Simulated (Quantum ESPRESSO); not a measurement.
# Infrared spectrum of CaO from first principles

Lime (CaO, space group Fm3̄m, No. 225), a = 4.704 Å. The modes were computed with LDA in Quantum ESPRESSO (a plane-wave cutoff of 1143 eV and 8 × 8 × 8 k-points), at the computed lattice constants. Each line is drawn with a width of 6 cm⁻¹, chosen for the plot; the lines are those of transverse modes, and the longitudinal ones of polar modes lie higher.

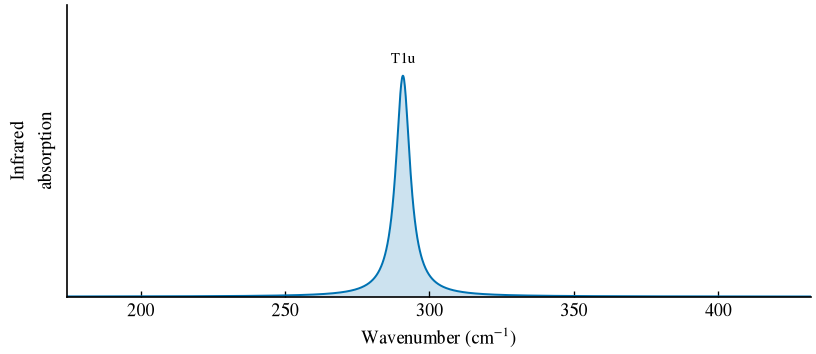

With two atoms in the primitive cell there are 3 optical modes. The two transverse ones lie at 290.9 cm⁻¹; the longitudinal one is lifted by its electric field.

Wall times in the study that this comes from, which may hold more runs than are used here (LDA, CaO, 2 atoms, k-mesh 8×8×8, cutoff 84 Ry), on shared hosts:

| program | run | q-mesh | hardware | wall time |
| --- | --- | --- | --- | --- |
| Quantum ESPRESSO's pw.x | SCF | – | 4 MPI ranks of Arm Neoverse V1 | 6.7 s |
| Quantum ESPRESSO's ph.x | phonons by linear response | 4×4×4 | 4 MPI ranks of Arm Neoverse V1 | 33 min |
| Quantum ESPRESSO's dynmat.x | zone-centre modes, IR and Raman | – | 1 thread of Arm Neoverse V1 | 0.46 s |

Each time is that of one step. Some steps read the files of earlier runs, which need not all be listed here.

[This study's Quantum ESPRESSO runs used version 7.5.]
